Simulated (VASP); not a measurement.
# Atoms in La₂O₃

La₂O₃, trigonal, space group P3̄m1 (No. 164), with a = 3.884 Å and c = 5.949 Å. Cell and atoms were relaxed with LDA in VASP.

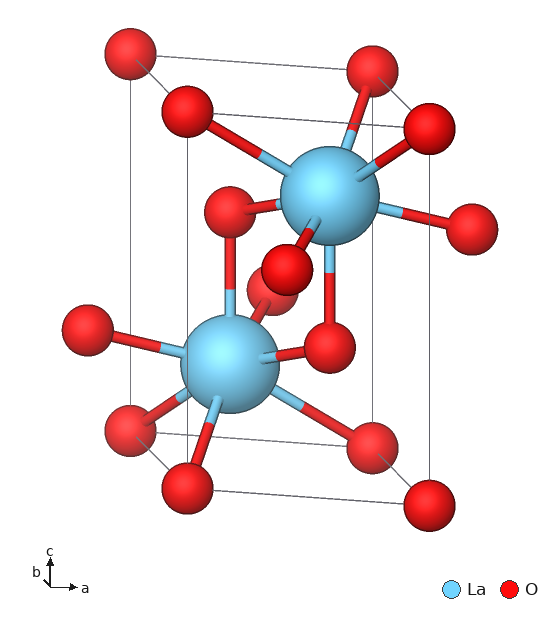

The frame is the conventional cell. Atoms beyond the cell are drawn where they complete the neighbours of those inside.

Around each La lie seven O, four at 2.34–2.40 Å and three at 2.67 Å. The bonds link all atoms into one three-dimensional net.

With 1 formula unit in a cell of 77.7 Å³ the density is 6.96 g/cm³.

Run time: 5 min on 4 MPI ranks of AMD EPYC 7R43 (Zen 3), shared host (VASP, cell relaxation, LDA, La2O3, 5 atoms, k-mesh 7×7×4, cutoff 560 eV).
